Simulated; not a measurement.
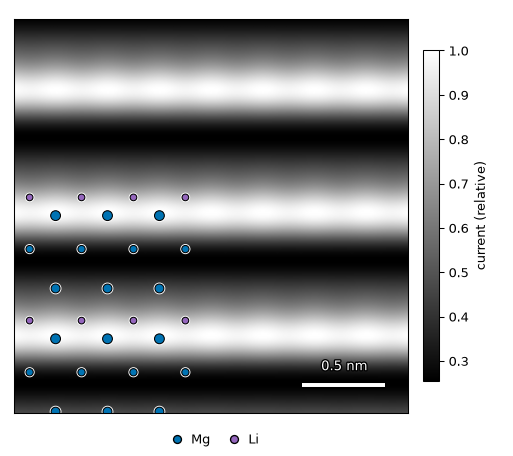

Constant-height image 3.5 Å above the topmost atom of LiMg5(100) (Cm bulk, the cell from a database of computed structures, not from a measurement, 12 atomic planes (those closer than 0.6 Å count as one), 10 Å, Mg-terminated), sample bias +0.25 V. The atoms seen from above are drawn over one corner (deeper ones smaller).

Tersoff–Hamann simulation (s-wave tip); biases are sample biases. Bias windows are sharp sums over the levels of the k mesh.

Method: DFT PBE, scalar-relativistic, plane waves, PAW. Cutoff 420 eV, 19 × 8 k-points, Gaussian smearing 0.1 eV, dipole correction. The slab is a cut without reconstruction beyond its cell, at the source's lattice constants, with its lower half held fixed and the rest relaxed. No spin polarisation.

**Which atoms or sites appear bright, which dark, and how strong is the contrast?**

The brightest spots lie over the top Mg atoms; the darkest points are over points 1.8 Å to the side of the Mg atoms 0.5 Å below the top plane. The brightest point carries 3.9 times the current of the darkest.

Of two timed runs behind this (inputs of 12 atoms), the shorter needed 2.7 min of wall time and the longer 5.9 min, on one thread of Intel Xeon Platinum 8375C (Ice Lake). For example: PBE relaxation, 2.7 min. The hosts were shared, and the program was a development build.
